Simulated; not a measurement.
**Optical spectrum of Sn2SeO (model structure), level by level**

How far do the settings move the optical read-outs of Sn2SeO (model structure)? The cell was made here by substitution or stacking, whether or not such a phase is known.

Method: DFT, PBE, plane-wave PAW, default files, scalar-relativistic, independent-particle optical response without local fields.

### Step 1. The structure

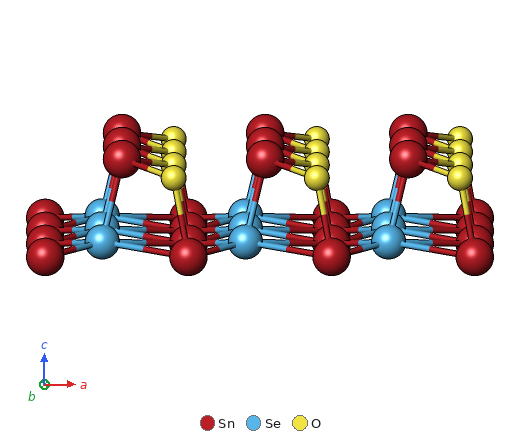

Start, viewed nearly edge on; tin red, selenium blue, oxygen yellow. 3×3×1 cells are drawn. Some periodic images of atoms are drawn too.

The cell holds 4 atoms: 2 Sn, 1 Se and 1 O. Cell: a = 4.327 Å, b = 3.757 Å, c = 29.350 Å, α = 90.0°, β = 90.0°, γ = 90.0°. All S replaced by O in a single layer of Sn2SeS. Vacuum lies along c. The height across the vacuum is the one that the program set for its solve, not the one typed.

### Step 2. Relaxation

Spectra hang on bond lengths, so the cell is first brought to its minimum.

This step: DFT, PBE, plane-wave PAW, default files, scalar-relativistic, relaxation.

Contents of input.yaml:

```yaml
crystal:
  lattice:
    - [4.32715422, 0.0, 0.0]
    - [0.0, 3.75668975, 0.0]
    - [0.0, 0.0, 18.98312964]
  atoms:
    - { symbol: Sn, position: [0.0, 0.0, 0.42690976] }
    - { symbol: Sn, position: [0.53604503, 0.5, 0.57309024] }
    - { symbol: Se, position: [0.39821977, 0.5, 0.44060383] }
    - { symbol: O, position: [0.89690045, 0.0, 0.55321112] }
  periodic: [true, true, false]
kpoints:
  mp_grid: { grid: [6, 7, 1] }
scf:
  occupations: { method: fermi_dirac, width: 0.05 }
hamiltonian:
  xc: pbe
  pseudopotentials: { kind: paw }
output:
  forces: true
  stress: true
relax:
  f_tol: 0.02
  max_steps: 50
  cell: {}
```

On the command line:

```
$ dft run input.yaml --threads 4 --pin off --max-ram 8192MiB --backend cpu --events-out ev --progress --plain --runs-dir out
```

Numbers of over 12 decimals in the logs are rounded to 6 here.

The log of the run:

```text
[...]
cell:  # Å, volume = 540.1610 Å³
    - [4.916237, 0, 0]
    - [0, 3.743548, 0]
    - [0, 0, 29.349926]
  atoms:
    - { symbol: Sn, position: [-0.024672, -2.272209780406824e-18, 0.278739] }
    - { symbol: Sn, position: [0.641173, 0.500000, 0.372158] }
    - { symbol: Se, position: [0.375239, 0.500000, 0.290172] }
    - { symbol: O, position: [0.839426, 8.072617282521755e-18, 0.348503] }
[key lines of the parts left out:]
SCF converged after 9 iterations
Free energy (F): -18085.194130 eV
Fermi energy:    -4.190540 eV
P = ½ c Tr σ = 0.0177 N/m
```

It took 34 s on 4 threads of AMD EPYC 9R45, shared host; peak memory 0.97 GiB; 2.1 min of CPU time.

With the open boundary the program solves in a cell lengthened to 29.3 Å along the normal; volumes below are of that cell.

Step by step:

| step | energy less that of the first step (eV) | largest force component (eV/Å) | volume (Å³) |
| --- | --- | --- | --- |
| 1 | 0.0000 | 1.8991 | 477.11 |
| 2 | -0.7115 | 0.9363 | 479.62 |
| 3 | -0.8619 | 0.4848 | 484.63 |
| 4 | -0.9323 | 0.1171 | 499.21 |
| 5 | -0.9499 | 0.0764 | 509.26 |
| 6 | -0.9585 | 0.0628 | 521.66 |
| 7 | -0.9612 | 0.0577 | 521.50 |
| 8 | -0.9621 | 0.0394 | 521.36 |
| 9 | -0.9633 | 0.0155 | 521.38 |
| 10* | -0.9826 | 0.0148 | 521.38 |
| 11 | -0.9860 | 0.0410 | 527.22 |
| 12 | -0.9864 | 0.0258 | 531.95 |
| 13 | -0.9848 | 0.0488 | 538.36 |
| 14 | -0.9860 | 0.0133 | 536.68 |
| 15* | -0.9906 | 0.0135 | 536.68 |
| 16 | -0.9906 | 0.0209 | 538.14 |
| 17 | -0.9892 | 0.0857 | 542.48 |
| 18 | -0.9903 | 0.0114 | 540.16 |
| 19* | -0.9912 | 0.0114 | 540.16 |

Relaxation steps marked * repeat the geometry before them on a plane-wave basis chosen anew for their cell, so energy and pressure can jump there. Relaxation step 17 was tried and not accepted.

Forces are held to the 2 operations that the run works with; a distortion that breaks them can't arise in this run.

| cell as run | before | after | change |
| --- | --- | --- | --- |
| a (Å) | 4.327 | 4.916 | +13.6 % |
| b (Å) | 3.757 | 3.744 | -0.3 % |

The atoms that moved most (Å, along periodic axes as changes of fractional coordinates times the final cell, across vacuum about the mean position):

| atom | dx | dy | dz | length |
| --- | --- | --- | --- | --- |
| Sn2 | 0.517 | 0.000 | 0.044 | 0.519 |
| O4 | -0.283 | 0.000 | -0.273 | 0.393 |
| Se3 | -0.113 | 0.000 | 0.153 | 0.190 |
| Sn1 | -0.121 | 0.000 | 0.077 | 0.144 |

The relaxed structure:

```xyz
4
Lattice="4.9162 0.0000 0.0000 0.0000 3.7435 0.0000 0.0000 0.0000 29.3499" Properties=species:S:1:pos:R:3
Sn   -0.1213    0.0000    8.1810
Sn    3.1522    1.8718   10.9228
Se    1.8448    1.8718    8.5165
O     4.1268    0.0000   10.2285
```

The relaxation ends with a largest force component of 0.011 eV/Å.

### Step 3. Spectrum

The spectrum is a sum over vertical transitions between filled and empty bands at the fixed density, so many empty bands are needed.

This step: DFT, PBE, plane-wave PAW, default files, scalar-relativistic, independent-particle optical response without local fields.

Contents of input.yaml:

```yaml
crystal:
  lattice:
    - [4.916236559, 0.0, 0.0]
    - [0.0, 3.7435483206, 0.0]
    - [0.0, 0.0, 29.3499260054]
  atoms:
    - { symbol: Sn, position: [-0.0246718622, 0.0, 0.2787389874] }
    - { symbol: Sn, position: [0.6411725396, 0.5, 0.3721581607] }
    - { symbol: Se, position: [0.3752385009, 0.5, 0.2901724973] }
    - { symbol: O, position: [0.8394260716, 0.0, 0.3485025214] }
  periodic: [true, true, false]
kpoints:
  mp_grid: { grid: [6, 7, 1] }
scf:
  occupations: { method: fixed }
hamiltonian:
  xc: pbe
  pseudopotentials: { kind: paw }
output:
  optics:
    e_range: [0, 20]
    de: 0.05
    sigma: 0.1
    nscf_kmesh: { grid: [10, 12, 1] }
    bands: { spectra_wanted_up_to: 20 }
```

The log of the run:

```text
[...]
Crystal: 4 atoms, lattice volume = 540.161 Å³
Basis set: ecut = 420 eV, 10587 PW (Γ)
Bands: 30, of which v1, the nominal top of the filled ones, is band 25 counted from 1 (24 counted from 0)
[...]
k-points: 16 of 42 (time reversal used)
[...]
SCF 1 converged in 13 iterations: F = -18085.194165 eV  dr2 = 1.53e-12
[...]
SCF converged after 13 iterations
Free energy (F): -18085.194165 eV
[...]
Fermi energy:    -4.924257 eV
[...]
(head of the table of spectra)
# eps_inf(xx yy zz) = 2.871955 2.719173 2.008279
# eps_inf_bands = all
# eps_inf_summed_bands(xx yy zz) = 2.856341 2.703994 1.992966
# eps_inf_completed(xx yy zz) = 2.871955 2.719173 2.008279
# k_sum = mesh_cells
# eps2_relative_error = 0.0009
# eps_inf_relative_error = 0.0041
# f_sum_n_eff(xx yy zz) = 26.496234 26.807335 26.689592 of n_electrons = 50.000000
# f_sum_n_eff_momentum_only(xx yy zz) = 19.161008 19.289533 19.211025
# n_bands = 178
# n_bands_set_by = photon_energy
# valid_up_to_ev = 27.941069
# evaluated_top_ev = 77.500000
# all_electron_strengths = true
# band_completion = completed
# lanczos_steps = 5
# wanted_up_to_ev = 20.000000
# change_inside_cells = 0.0003 (estimated)
```

Wall time 90 s (4 threads); peak memory 3.3 GiB; 5.6 min of CPU time.

Read-outs, printed or worked out from the files:

```
static polarisability along x                         : 4.372 Å
onset (0.5 % absorbance, or the direct gap if higher) : 1.587 eV
strongest absorbance peak                             : 3.189 eV
peak absorbance                                       : 16.72 %
least direct gap on the mesh                          : 1.551 eV
bands summed                                          : 178
spectra valid up to                                   : 27.94 eV
program's estimate of the k-sum error in Im epsilon   : 0.09 %
electrons in the f-sum                                : 26.50
```

The absorbance of the free sheet has structure finer than the step of the table below, so its rows give means over 1 eV, whole bins alone (the curve runs from 0 to 20 eV). Peaks (eV: height): E ∥ x 2.6: 9.45, 3.2: 16.7, 3.9: 16.1, 4.7: 11.7, 5.1: 9.40, 7.3: 6.54; E ∥ y 3.4: 15.4, 5.2: 15.3, 5.8: 14.3, 7.8: 7.15.

Absorbance of the free sheet against photon energy; means over each step:

| photon energy (eV) | E ∥ x (%) | E ∥ y (%) |
| --- | --- | --- |
| 1 | 8.4e-4 | 0.0300 |
| 2 | 3.52 | 3.13 |
| 3 | 11.4 | 7.87 |
| 4 | 12.9 | 10.2 |
| 5 | 8.75 | 13.7 |
| 6 | 5.90 | 10.2 |
| 7 | 5.63 | 6.80 |
| 8 | 4.67 | 6.44 |
| 9 | 5.38 | 6.13 |
| 10 | 5.54 | 4.56 |
| 11 | 4.60 | 3.51 |
| 12 | 3.52 | 3.12 |
| 13 | 2.77 | 2.75 |
| 14 | 2.14 | 2.01 |
| 15 | 1.92 | 1.87 |
| 16 | 1.93 | 1.68 |
| 17 | 1.72 | 1.53 |
| 18 | 1.40 | 1.33 |
| 19 | 1.33 | 1.09 |

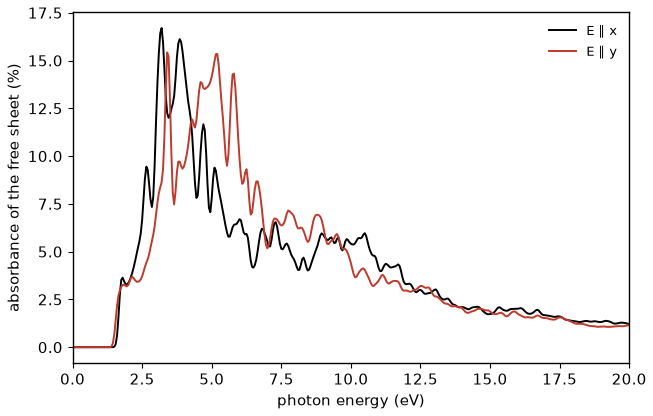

Absorbance of the free sheet against photon energy.

### Step 4. Functional PBEsol

The cell stays as it is, so only the potential changes with the functional.

This step: DFT, PBEsol, plane-wave PAW, default files, scalar-relativistic, independent-particle optical response without local fields.

input.yaml, as its differences from that of step 3:

```diff
@@ -16,3 +16,3 @@
 hamiltonian:
-  xc: pbe
+  xc: pbesol
   pseudopotentials: { kind: paw }
```

The log of the run:

```text
[...]
Crystal: 4 atoms, lattice volume = 540.161 Å³
Basis set: ecut = 420 eV, 10587 PW (Γ)
Bands: 30, of which v1, the nominal top of the filled ones, is band 25 counted from 1 (24 counted from 0)
[...]
k-points: 16 of 42 (time reversal used)
[...]
SCF 1 converged in 14 iterations: F = -17884.572620 eV  dr2 = 2.62e-12
[...]
SCF converged after 14 iterations
Free energy (F): -17884.572620 eV
[...]
Fermi energy:    -4.992078 eV
[...]
(head of the table of spectra)
# eps_inf(xx yy zz) = 2.936080 2.776903 2.012553
# eps_inf_bands = all
# eps_inf_summed_bands(xx yy zz) = 2.920409 2.761667 1.997191
# eps_inf_completed(xx yy zz) = 2.936080 2.776903 2.012553
# k_sum = mesh_cells
# eps2_relative_error = 0.0010
# eps_inf_relative_error = 0.0041
# f_sum_n_eff(xx yy zz) = 26.496899 26.813107 26.697001 of n_electrons = 50.000000
# f_sum_n_eff_momentum_only(xx yy zz) = 19.194967 19.323098 19.246305
# n_bands = 177
# n_bands_set_by = photon_energy
# valid_up_to_ev = 27.892347
# evaluated_top_ev = 77.500000
# all_electron_strengths = true
# band_completion = completed
# lanczos_steps = 5
# wanted_up_to_ev = 20.000000
# change_inside_cells = 0.0003 (estimated)
```

Run time: 90 s. Hardware: 4 threads; peak memory 3.3 GiB; 5.6 min of CPU time.

Read-outs, printed or worked out from the files:

| Property | Result |
| --- | --- |
| static polarisability along x | 4.522 Å |
| onset (0.5 % absorbance, or the direct gap if higher) | 1.556 eV |
| strongest absorbance peak | 3.177 eV |
| peak absorbance | 17.21 % |
| least direct gap on the mesh | 1.509 eV |
| bands summed | 177 |
| spectra valid up to | 27.89 eV |
| program's estimate of the k-sum error in Im epsilon | 0.1 % |

The absorbance of the free sheet, E ∥ x has structure finer than the step of the table below, so its rows give means over 1 eV, whole bins alone (the curve runs from 0 to 20 eV). Peaks (eV: height): base run 2.6: 9.45, 3.2: 16.7, 3.9: 16.1, 4.7: 11.7, 5.1: 9.40, 7.3: 6.54; functional PBEsol 2.6: 9.58, 3.2: 17.1, 3.9: 15.8, 4.7: 11.5, 5.1: 9.33, 7.3: 6.51.

The runs together, line E ∥ x. The absorbance of the free sheet, E ∥ x by photon energy; means over each step:

| photon energy (eV) | base run (%) | functional PBEsol (%) |
| --- | --- | --- |
| 1 | 8.4e-4 | 0.00294 |
| 2 | 3.52 | 3.94 |
| 3 | 11.4 | 11.8 |
| 4 | 12.9 | 12.7 |
| 5 | 8.75 | 8.56 |
| 6 | 5.90 | 5.81 |
| 7 | 5.63 | 5.59 |
| 8 | 4.67 | 4.81 |
| 9 | 5.38 | 5.39 |
| 10 | 5.54 | 5.57 |
| 11 | 4.60 | 4.56 |
| 12 | 3.52 | 3.51 |
| 13 | 2.77 | 2.70 |
| 14 | 2.14 | 2.09 |
| 15 | 1.92 | 1.91 |
| 16 | 1.93 | 1.93 |
| 17 | 1.72 | 1.69 |
| 18 | 1.40 | 1.39 |
| 19 | 1.33 | 1.32 |

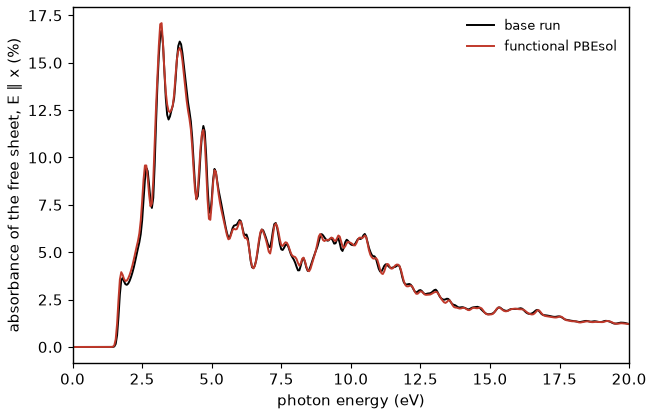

Absorbance of the free sheet, E ∥ x against photon energy.

The static polarisability goes from 4.37 to 4.52 Å, the least direct gap goes from 1.55 to 1.51 eV, the onset goes from 1.59 to 1.56 eV and the strongest peak goes from 3.19 to 3.18 eV, at about the same cost.

### Step 5. Coarser mesh, 4×6×1

The spectrum is a sum over the zone, so the mesh is the first thing to converge.

This step: DFT, PBE, plane-wave PAW, default files, scalar-relativistic, independent-particle optical response without local fields.

input.yaml, as its differences from that of step 4:

```diff
@@ -16,3 +16,3 @@
 hamiltonian:
-  xc: pbesol
+  xc: pbe
   pseudopotentials: { kind: paw }
@@ -23,3 +23,3 @@
     sigma: 0.1
-    nscf_kmesh: { grid: [10, 12, 1] }
+    nscf_kmesh: { grid: [4, 6, 1] }
     bands: { spectra_wanted_up_to: 20 }
```

The log of the run:

```text
[...]
Crystal: 4 atoms, lattice volume = 540.161 Å³
Basis set: ecut = 420 eV, 10587 PW (Γ)
Bands: 30, of which v1, the nominal top of the filled ones, is band 25 counted from 1 (24 counted from 0)
[...]
k-points: 16 of 42 (time reversal used)
[...]
SCF 1 converged in 13 iterations: F = -18085.194165 eV  dr2 = 1.53e-12
[...]
SCF converged after 13 iterations
Free energy (F): -18085.194165 eV
[...]
Fermi energy:    -4.924257 eV
[...]
(head of the table of spectra)
# eps_inf(xx yy zz) = 2.871119 2.718617 2.008023
# eps_inf_bands = all
# eps_inf_summed_bands(xx yy zz) = 2.855554 2.703486 1.992782
# eps_inf_completed(xx yy zz) = 2.871119 2.718617 2.008023
# k_sum = mesh_cells
# eps2_relative_error = 0.0013
# eps_inf_relative_error = 0.0042
# f_sum_n_eff(xx yy zz) = 26.564432 26.878252 26.746191 of n_electrons = 50.000000
# f_sum_n_eff_momentum_only(xx yy zz) = 19.165129 19.298315 19.222191
# n_bands = 178
# n_bands_set_by = photon_energy
# valid_up_to_ev = 27.973590
# evaluated_top_ev = 77.550000
# all_electron_strengths = true
# band_completion = completed
# lanczos_steps = 5
# wanted_up_to_ev = 20.000000
# change_inside_cells = 0.0006 (estimated)
```

Run time: 29 s. Hardware: 4 threads; peak memory 2.5 GiB.

Read-outs, printed or worked out from the files:

| Property | Result |
| --- | --- |
| static polarisability along x | 4.370 Å |
| onset (0.5 % absorbance, or the direct gap if higher) | 1.587 eV |
| strongest absorbance peak | 3.189 eV |
| peak absorbance | 16.72 % |
| least direct gap on the mesh | 1.551 eV |
| bands summed | 178 |
| spectra valid up to | 27.97 eV |
| program's estimate of the k-sum error in Im epsilon | 0.13 % |
| electrons in the f-sum | 26.56 |

The absorbance of the free sheet, E ∥ x has structure finer than the step of the table below, so its rows give means over 1 eV, whole bins alone (the curve runs from 0 to 20 eV). Peaks (eV: height): base run 2.6: 9.45, 3.2: 16.7, 3.9: 16.1, 4.7: 11.7, 5.1: 9.40, 7.3: 6.54; coarser mesh, 4×6×1 2.6: 9.44, 3.2: 16.7, 3.9: 16.1, 4.7: 11.7, 5.1: 9.39, 7.3: 6.55.

The runs together, line E ∥ x. Absorbance of the free sheet, E ∥ x against photon energy; means over each step:

| photon energy (eV) | base run (%) | coarser mesh, 4×6×1 (%) |
| --- | --- | --- |
| 1 | 8.4e-4 | 8.5e-4 |
| 2 | 3.52 | 3.52 |
| 3 | 11.4 | 11.4 |
| 4 | 12.9 | 12.9 |
| 5 | 8.75 | 8.75 |
| 6 | 5.90 | 5.90 |
| 7 | 5.63 | 5.63 |
| 8 | 4.67 | 4.67 |
| 9 | 5.38 | 5.38 |
| 10 | 5.54 | 5.53 |
| 11 | 4.60 | 4.60 |
| 12 | 3.52 | 3.52 |
| 13 | 2.77 | 2.77 |
| 14 | 2.14 | 2.14 |
| 15 | 1.92 | 1.92 |
| 16 | 1.93 | 1.93 |
| 17 | 1.72 | 1.72 |
| 18 | 1.40 | 1.40 |
| 19 | 1.33 | 1.33 |

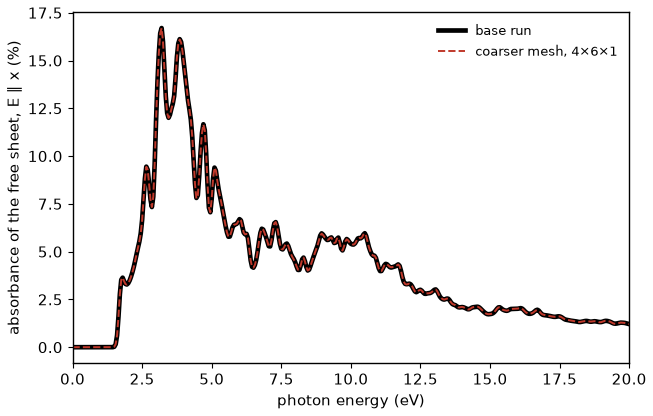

Absorbance of the free sheet, E ∥ x against photon energy.

The static polarisability stays at 4.37 Å, the least direct gap stays at 1.55 eV, the onset stays at 1.59 eV and the strongest peak stays at 3.19 eV, in 32 % of the base run's time.

### Step 6. Another setting tried

In this try the input is made faulty on purpose, to show what that does.

input.yaml, as its differences from that of step 5:

```diff
@@ -15,2 +15,3 @@
   occupations: { method: fixed }
+  max_iter: 60
 hamiltonian:
@@ -23,3 +24,4 @@
     sigma: 0.1
-    nscf_kmesh: { grid: [4, 6, 1] }
+    nscf_kmesh: { grid: [10, 12, 1] }
     bands: { spectra_wanted_up_to: 20 }
+    scheme: lorentzian
```

The log of the run:

```text
Error: YAML parse error: error: line 27 column 5: unknown variant `lorentzian`, expected one of fermi_dirac, gaussian, methfessel_paxton
  --> <input>:27:5
   |
25 |     nscf_kmesh: { grid: [10, 12, 1] }
26 |     bands: { spectra_wanted_up_to: 20 }
27 |     scheme: lorentzian
   |     ^ unknown variant `lorentzian`, expected one of fermi_dirac, gaussian, methfessel_paxton
```

It took 0.01 s on 4 threads; peak memory 0.032 GiB.

The run ended with an error.

The program's message: “Error: YAML parse error: error: line 27 column 5: unknown variant `lorentzian`, expected one of fermi_dirac, gaussian, methfessel_paxton”

The change that led to it: output.optics.scheme = "lorentzian".

The cure is to go back to the base run's input.

### Step 7. Scissors of 0.8 eV

The gap is opened by hand; the transitions move up and the static response falls.

input.yaml, as its differences from that of step 6:

```diff
@@ -15,3 +15,2 @@
   occupations: { method: fixed }
-  max_iter: 60
 hamiltonian:
@@ -24,4 +23,4 @@
     sigma: 0.1
+    scissors: 0.8
     nscf_kmesh: { grid: [10, 12, 1] }
     bands: { spectra_wanted_up_to: 20 }
-    scheme: lorentzian
```

The log of the run:

```text
[...]
Crystal: 4 atoms, lattice volume = 540.161 Å³
Basis set: ecut = 420 eV, 10587 PW (Γ)
Bands: 30, of which v1, the nominal top of the filled ones, is band 25 counted from 1 (24 counted from 0)
[...]
k-points: 16 of 42 (time reversal used)
[...]
SCF 1 converged in 13 iterations: F = -18085.194165 eV  dr2 = 1.53e-12
[...]
SCF converged after 13 iterations
Free energy (F): -18085.194165 eV
[...]
Fermi energy:    -4.924257 eV
[...]
(head of the table of spectra)
# eps_inf(xx yy zz) = 2.519818 2.409053 1.874847
# eps_inf_bands = all
# eps_inf_summed_bands(xx yy zz) = 2.503362 2.393014 1.858671
# eps_inf_completed(xx yy zz) = 2.519818 2.409053 1.874847
# k_sum = mesh_cells
# eps2_relative_error = 0.0009
# eps_inf_relative_error = 0.0042
# f_sum_n_eff(xx yy zz) = 25.600833 25.894024 25.785766 of n_electrons = 50.000000
# f_sum_n_eff_momentum_only(xx yy zz) = 18.927289 19.057612 18.970723
# n_bands = 168
# n_bands_set_by = photon_energy
# valid_up_to_ev = 27.651992
# evaluated_top_ev = 77.150000
# all_electron_strengths = true
# band_completion = completed
# lanczos_steps = 5
# wanted_up_to_ev = 20.000000
# change_inside_cells = 0.0003 (estimated)
```

Run time: 81 s. Hardware: 4 threads; peak memory 3.1 GiB; 5.2 min of CPU time.

Numbers from this step:

* static polarisability along x: 3.550 Å
* onset (0.5 % absorbance, or the direct gap if higher): 2.369 eV
* strongest absorbance peak: 3.987 eV
* peak absorbance: 19.98 %
* least direct gap on the mesh: 2.351 eV
* bands summed: 168
* spectra valid up to: 27.65 eV
* program's estimate of the k-sum error in Im epsilon: 0.09 %
* electrons in the f-sum: 25.60

The absorbance of the free sheet, E ∥ x has structure finer than the step of the table below, so its rows give means over 1 eV, whole bins alone (the curve runs from 0 to 20 eV). Peaks (eV: height): base run 2.6: 9.45, 3.2: 16.7, 3.9: 16.1, 4.7: 11.7, 5.1: 9.40, 7.3: 6.54; scissors of 0.8 eV 3.5: 11.9, 4.0: 19.9, 4.7: 18.8, 5.5: 13.4, 5.9: 10.7, 8.1: 7.21.

The runs together, line E ∥ x. Absorbance of the free sheet, E ∥ x against photon energy; means over each step:

| photon energy (eV) | base run (%) | scissors of 0.8 eV (%) |
| --- | --- | --- |
| 1 | 8.4e-4 | 0 |
| 2 | 3.52 | 0.279 |
| 3 | 11.4 | 6.67 |
| 4 | 12.9 | 14.8 |
| 5 | 8.75 | 14.3 |
| 6 | 5.90 | 9.04 |
| 7 | 5.63 | 6.34 |
| 8 | 4.67 | 6.34 |
| 9 | 5.38 | 4.93 |
| 10 | 5.54 | 6.02 |
| 11 | 4.60 | 5.96 |
| 12 | 3.52 | 4.64 |
| 13 | 2.77 | 3.46 |
| 14 | 2.14 | 2.83 |
| 15 | 1.92 | 2.19 |
| 16 | 1.93 | 1.99 |
| 17 | 1.72 | 2.01 |
| 18 | 1.40 | 1.73 |
| 19 | 1.33 | 1.42 |

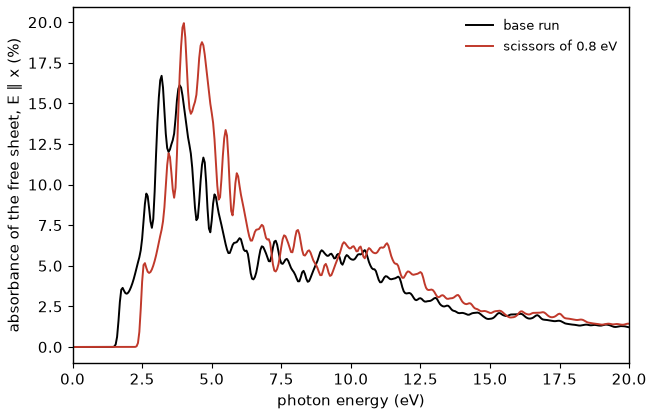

Absorbance of the free sheet, E ∥ x, plotted against photon energy.

The static polarisability goes from 4.37 to 3.55 Å, the least direct gap goes from 1.55 to 2.35 eV, the onset goes from 1.59 to 2.37 eV and the strongest peak goes from 3.19 to 3.99 eV, at about the same cost.

(Part 1 of 2 ends here.)

[Logs are printed without paths, hosts, clocks, repeated set-up lines and the standing remarks that a program may print on its own settings, such as how far it seeks lower states.]

[Hosts, paths, dates, database ids (printed as entryN), source tags and the programs' standing remarks are cut or masked in the printed files.]
